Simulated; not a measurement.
# Charge state −1 of V_F (site 2) in YF3 (Pnma), part 2 of 2

How does the lattice of YF3 (Pnma) respond to V_F (site 2) at charge −1, and which states lie at the filling edge? The model is a cell of 64 host atoms with 1 F taken out.

Plane-wave PAW DFT, PBEsol; relaxation and single points of a defect supercell at fixed charge in a uniform background.

So far: The starting structure; Relaxation, PBEsol.

## 3. Levels and charges at this geometry

Level of this step: plane-wave PAW DFT, PBEsol; single point of a charged defect supercell on the structure relaxed with PBEsol.

Defect states can disperse in a cell of this size, so the energy is taken again at a 2×2×2 shifted mesh, on the relaxed structure. This run also reports how far each state near the gap is spread.

The sampling is now a 2×2×2 shifted mesh.

Input file qm1.point/input.yaml:

```yaml
crystal:
  checkpoint: "../qm1.relax.run"
  host: checkpoint
total_charge: -1
basis:
  ecutwfc: 420
  xc_grid: 2
hamiltonian:
  xc: pbesol
kpoints:
  mp_grid: { grid: [2, 2, 2], shift: [0.5, 0.5, 0.5] }
scf:
  occupations: { method: fermi_dirac, width: 0.01 }
  max_iter: 80
output:
  forces: true
  eigenvalues: true
  charged_corrections:
    epsilon: [2.82, 2.74, 2.68]
    static_epsilon: [10.04, 9.91, 15.72]
    defect_position: [0.614242, 0.448697, 0.690678]
  eigenstates: { localisation: true }
  populations: true
  band_densities: [{ bands: [v1, v1] }, { bands: [c1, c1] }]
  write_density: true
  write_potential: true
  volumetric_format: npy
checkpoint:
  read: "../qm1.relax.run"
  write: "../qm1.point.run"
  compress: false
  write_wavefunctions: false
  write_every: 100000
```

On the command line:

```console
dft run input.yaml --threads 4 --pin off --max-ram 6594MiB --backend cpu --events-out ev --progress --plain --runs-dir out
```

Numbers of over 12 decimals in the logs are rounded to 6 here.

What it wrote:

```text
[...]
crystal.checkpoint: the structure is that of <dir>, a `relax` run, at its step 8: its result, under pbesol at a charge of -1 e; 63 atoms read, 0 with a starting moment; crystal.structure_sha256 for this input is
[...]
Crystal: 63 atoms, lattice volume = 756.720 Å³
Basis set: ecut = 420 eV, 14795 PW (Γ), exchange–correlation on 128×128×120 points (8 copies of the dense FFT grid, shifted against one another)
Bands: 316, of which v1, the nominal top of the filled ones, is band 253 counted from 1 (252 counted from 0)
Symmetry: 1 space group operations
[...]
k-points: 4 of 8 (time reversal used)
[...]
iter 1 solved again at ethr=1.46e-6 eV; its pass at ethr=3.10e-3 eV (dr2=7.37e-3 eV) is discarded
[...]
SCF iter   7: F=-98458.297700 eV  HF=-98458.297700 eV  |F-HF|=9.04e-9  |Δ(HF+E_count)|=   1.67e-9  Δρ=2.28e-6  dr2=2.54e-8  ethr=1.98e-11  ⟨swp⟩=10.8  Hψ=7119  notcnv=0
SCF 1 converged in 7 iterations: F = -98458.297700 eV  dr2 = 2.54e-8
[...]
SCF converged after 7 iterations
Free energy (F): -98458.297700 eV
[...]
Internal energy: -98458.297700 eV  (E = F + TS)
E sigma→0 (E₀):  -98458.297700 eV
Fermi energy:    12.405004 eV
[...]
--- Forces (eV/Å), atoms counted from 1 ---
  atom   1  Y      0.01316845     0.01314380     0.00769910
  atom   2  Y     -0.01253783    -0.00546760     0.02434508
  [... 19 atoms left out ...]
  atom  22  F      0.02531690     0.02304096    -0.04475291
  [... 5 atoms left out ...]
  atom  28  F     -0.00586260    -0.03697839    -0.02607519
  [... 7 atoms left out ...]
  atom  36  Y      0.02027327    -0.04164259    -0.00651991
  atom  37  Y      0.01542872     0.06283678    -0.01511956
  [... 2 atoms left out ...]
  atom  40  Y     -0.09322783     0.02003286     0.03157094
  [... 1 atom left out ...]
  atom  42  F      0.00480348     0.01406116     0.01528261
  [... 4 atoms left out ...]
  atom  47  F     -0.02897371    -0.02662036     0.02206726
  [... 2 atoms left out ...]
  atom  50  F      0.02079442     0.00742280     0.01805532
  atom  51  F     -0.02345459    -0.01551809    -0.03177810
  [... 7 atoms left out ...]
  atom  59  F      0.02418148     0.00306008     0.02385349
  [... 4 atoms left out ...]
  max |Σ_I F_I| component: 4.11e-5 eV/Å
[...]
F Makov-Payne    = n/a  (the rows are of the electrons' constant alone; dft place-levels tells what screens the charge)
[...]
--- Band table (eV) ---
[...]
[... further k-points left out ...]
--- Löwdin populations: 63 sites ---
  site symbol       q [e]
     0      Y      9.6504
     1      Y      9.6520
  [... 19 atoms left out ...]
    21      F      7.4396
  [... 5 atoms left out ...]
    27      F      7.4152
  [... 7 atoms left out ...]
    35      Y      9.9156
    36      Y      9.8903
  [... 2 atoms left out ...]
    39      Y      9.8831
  [... 1 atom left out ...]
    41      F      7.4084
  [... 4 atoms left out ...]
    46      F      7.4039
  [... 2 atoms left out ...]
    49      F      7.4297
    50      F      7.4412
  [... 7 atoms left out ...]
    58      F      7.4040
  [... 4 atoms left out ...]
  spilling = 0.002849 (of n_electrons = 506.000000)
--- Band densities, each state counted as filled ---
  window                                       electrons  max residual (eV)  cut levels
  bands: [v1, v1]                               2.000000            8.8e-10           0
  bands: [c1, c1]                               2.000000             2.0e-4           0
```

Elapsed: 39 s, on 4 threads of Intel Xeon Platinum 8375C at 2.90GHz (Ice Lake), shared host; peak memory 4.3 GiB.

Under PBEsol at a 2×2×2 shifted mesh the largest force component on this structure is 0.09 eV/Å.

States next to the filling edge at the first k-point, on the run's own zero (eigenstates.tsv). The participation number counts the atoms that a state is spread over, of 63; bands count from 0.

```
spin  band  energy (eV)  occupation  participation  largest share on  share
both   247        5.323        2.00           27.9               F54   0.06
both   248        5.339        2.00           22.9               F19   0.10
both   249        5.353        2.00           26.8               F20   0.07
both   250        5.391        2.00           11.0               F49   0.25
both   251        5.459        2.00            4.3               F18   0.46
both   252       11.584        2.00            8.2               Y36   0.20
both   253       13.229        0.00           10.4                Y8   0.26
both   254       13.420        0.00           22.9               Y38   0.09
both   255       13.459        0.00           23.2                Y7   0.12
both   256       13.490        0.00           28.8               Y35   0.07
both   257       13.543        0.00           29.3                Y2   0.07
```

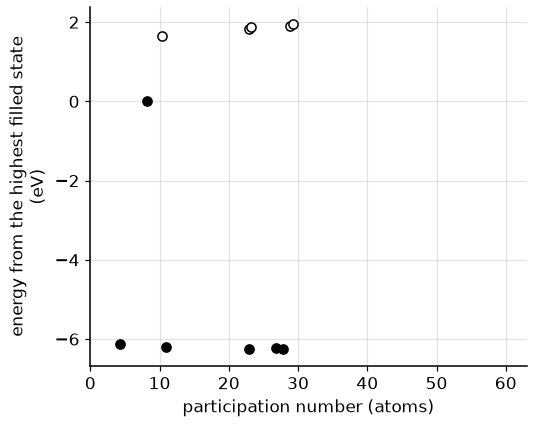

States next to the filling edge at the first k-point: energy against spread. Filled marks are occupied, open marks empty.

Under PBEsol at the first k-point of a 2×2×2 shifted mesh, the highest filled state is spread over 8 of 63 atoms, and the lowest empty one, 1.64 eV above it, is spread over 10 of 63 atoms.

Valence electrons by atom (Löwdin), nearest atoms first, with the excess over far atoms of the same element, which can also hold differences between inequivalent host sites (the log counts sites from 0):

```
atom  distance from the centre (Å)  electrons  excess
 Y37                          2.17      9.890   0.240
 Y40                          2.18      9.883   0.233
 Y36                          2.20      9.916   0.265
 F47                          2.51      7.404  -0.031
 F22                          2.56      7.440   0.004
 F28                          2.57      7.415  -0.020
 F42                          2.61      7.408  -0.027
 F59                          2.64      7.404  -0.031
```

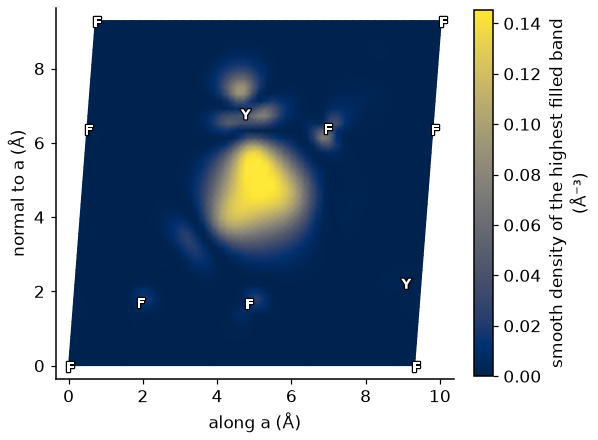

Smooth density of the highest filled band in the ab plane at fractional z = 0.689, through the centre, with atoms of Y and F within 0.45 Å of it.

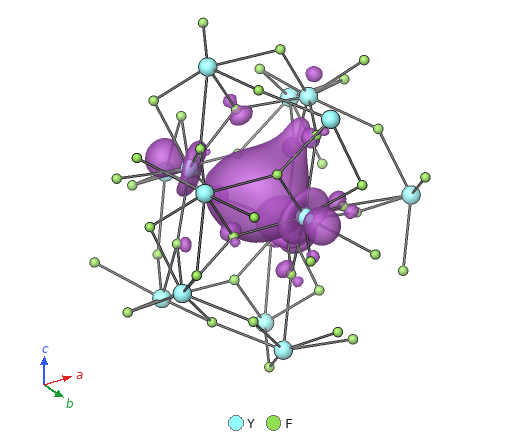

Surface of smooth density of the highest filled band = 0.026 Å⁻³, which holds about 70 % of the integral of its size. Atoms within 5.5 Å of the centre are drawn.

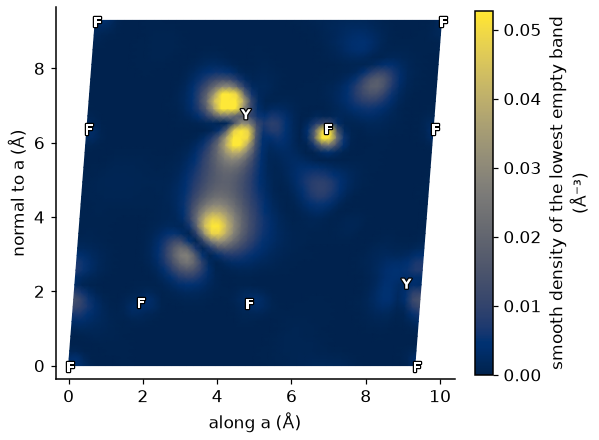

Smooth density of the lowest empty band in the ab plane at fractional z = 0.689, through the centre, with atoms of Y and F within 0.45 Å of it.

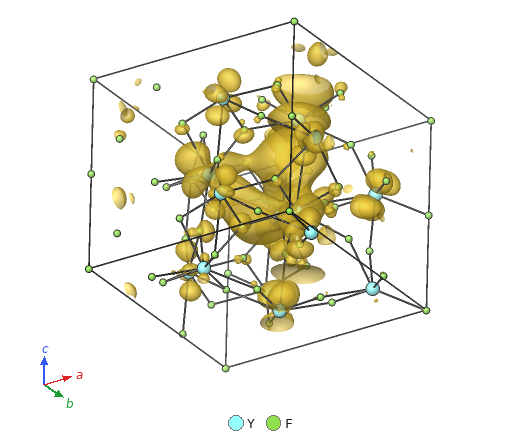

Surface of smooth density of the lowest empty band = 0.0065 Å⁻³, which holds about 70 % of the integral of its size. Bonds to atoms that aren't drawn are left out.

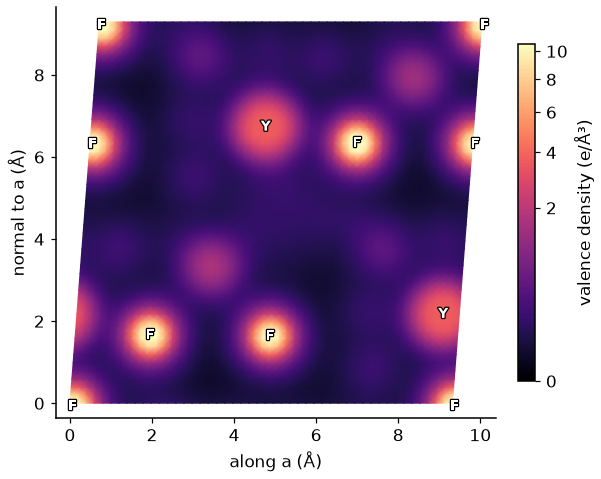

Valence density in the ab plane at fractional z = 0.689, through the centre, with atoms of Y and F within 0.45 Å of it. It is the smooth field of the valence electrons, not physical close to the nuclei. The colour scale is stretched toward low values.

From the caveats of place-levels on the PBEsol run of this state at a 2×2×2 shifted mesh, each cut to its opening words:

- charge −1: how wide its charge is, is not read beside other atoms or cores, and a band state would take no correction
- charge −1: its displacements don't fall off away from the defect: farther atoms stand 0.028 Å off the host's places

## 4. What came out

| Item | Value |
| --- | --- |
| charge | −1 |
| total moment | none, the run has no spin polarisation |
| energy gained in the first finished relaxation of this state as set up | 1.56 eV, from the randomly displaced start |
| largest displacement from the ideal sites | 0.14 Å |
| atoms nearest to the centre | Y 2.17, Y 2.18, Y 2.20, F 2.51, F 2.56, F 2.57, F 2.61 Å |
| correction by place-levels, image charge and alignment (PBEsol) | 0.28 eV |
| highest filled state at the first k-point | spread over 8 of 63 atoms |
| lowest empty state at the first k-point | 1.64 eV above it, spread over 10 of 63 atoms |

At charge −1 the cell relaxes by 1.56 eV from its start (a figure that depends in part on that start) in its first finished relaxation; after the last one (PBEsol) atoms stand up to 0.14 Å from the ideal sites; at the first k-point the highest filled state is spread over 8 of 63 atoms and the lowest empty one lies 1.64 eV above it. place-levels (PBEsol) holds charge −1 at 0 μB, and puts (0/−1) at 6.56 eV above the valence top, with a gap of 7.89 eV. The energy fell by 1.560 eV from the randomly displaced start; against the sites as typed, F54 ends farthest off, by 0.14 Å, once the mean shift is taken out. What this leaves open: the images are only 8.7 Å apart; PBEsol makes the gap too small and tends to spread out bound carriers.

[Logs are printed without paths, hosts, clocks, repeated set-up lines and the standing remarks that a program may print on its own settings, such as how far it seeks lower states.]

[Hosts, paths, dates, database ids (printed as entryN), source tags and the programs' standing remarks are cut or masked in the printed files.]

[A defect's name tells the site on which it was built; relaxed atoms can leave that site.]

[For some hosts the program warned that the k-mesh of the response run may be too coarse for force constants and the static dielectric constant; such warnings are not shown here.]
